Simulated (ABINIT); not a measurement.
Diamond (Fd-3m, 2 atoms a cell), treated twice.

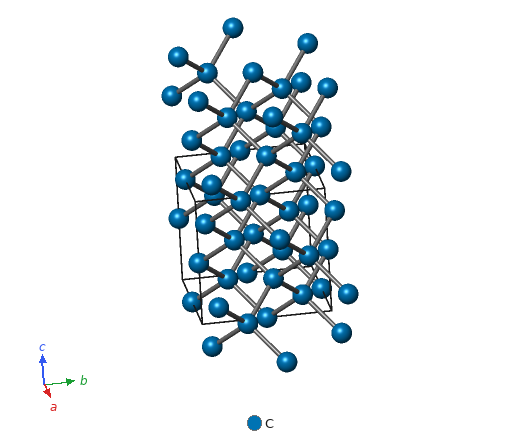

The structure (carbon blue). 2×1×2 conventional cells are drawn. Some periodic images of atoms are drawn too.

```xyz
2
Lattice="0.0000 1.7834 1.7834 1.7834 0.0000 1.7834 1.7834 1.7834 0.0000" Properties=species:S:1:pos:R:3 pbc="T T T"
C     0.0000    0.0000    0.0000
C     0.8917    0.8917    0.8917
```

The cell and positions come from the Crystallography Open Database and are kept as given unless a step says otherwise.

The first (ABINIT, G0W0 on LDA, norm-conserving files, 6×6×6 mesh, 58 bands, screening to 244.9 eV, Godby-Needs plasmon pole) moved the gap on the mesh from 4.16 eV to 5.65 eV.

Question: What gap does the second give (ABINIT, evGW on LDA, norm-conserving files, 6×6×6 mesh, 58 bands, screening to 244.9 eV, Godby-Needs plasmon pole, carried to self-consistency)?

6.09 eV, that is +0.43 eV from the first. Updating W too weakens the screening and widens the gap further.

The 6×6×6 mesh is coarse for this cell, which bears on the long-range parts of exchange and screening.

In the updated screening the q = 0 part is built from Kohn-Sham bands under a rigid shift, the other q from the quasiparticle levels.

Wall times in the study that this comes from, which may hold more runs than are used here (ABINIT, LDA, C, 2 atoms, cutoff 37 Ha), all on 4 MPI ranks of Arm Neoverse V1, shared host:

| run | k-mesh | bands | screening cutoff | frequencies | runs | wall time |
| --- | --- | --- | --- | --- | --- | --- |
| SCF | 10×10×10 | – | – | – | 1 | 3.6 s |
| states at fixed density | 6×6×6 | 66 | – | – | 1 | 4.5 s |
| screening | 6×6×6 | 58 | 9 Ha | plasmon pole | 1 | 10 s |
| G0W0 self-energy | 6×6×6 | 58 | 9 Ha | plasmon pole | 1 | 6.9 s |
| screening, one cycle | 6×6×6 | 58 | 9 Ha | plasmon pole | 6 | 1.7 to 10 s each |
| evGW self-energy, one cycle | 6×6×6 | 58 | 9 Ha | plasmon pole | 3 | 1.7 min each |

Each time is that of one step. Some steps read the files of earlier runs, which need not all be listed here.

[Paths, hosts, dates, memory and timing lines, banners, echoed tables and standing remarks are left out of the program output.]

[Logs are printed without paths, hosts, clocks, repeated set-up lines and the standing remarks that a program may print on its own settings, such as how far it seeks lower states.]

[Runs of the session that timed out or met a known fault of the program may be left out.]

[Hosts, paths, dates, database ids (printed as entryN), source tags and the programs' standing remarks are cut or masked in the printed files.]

[G0W0 gaps are taken among the corrected bands and points alone; a level outside them can change the order at an edge.]

[Where the unnamed code stands beside ABINIT at settings called matched, ABINIT's density can come from a denser mesh and the files from another edition; pairs whose starting gaps differed by over 0.03 eV were left out, so agreement reads better than it is.]
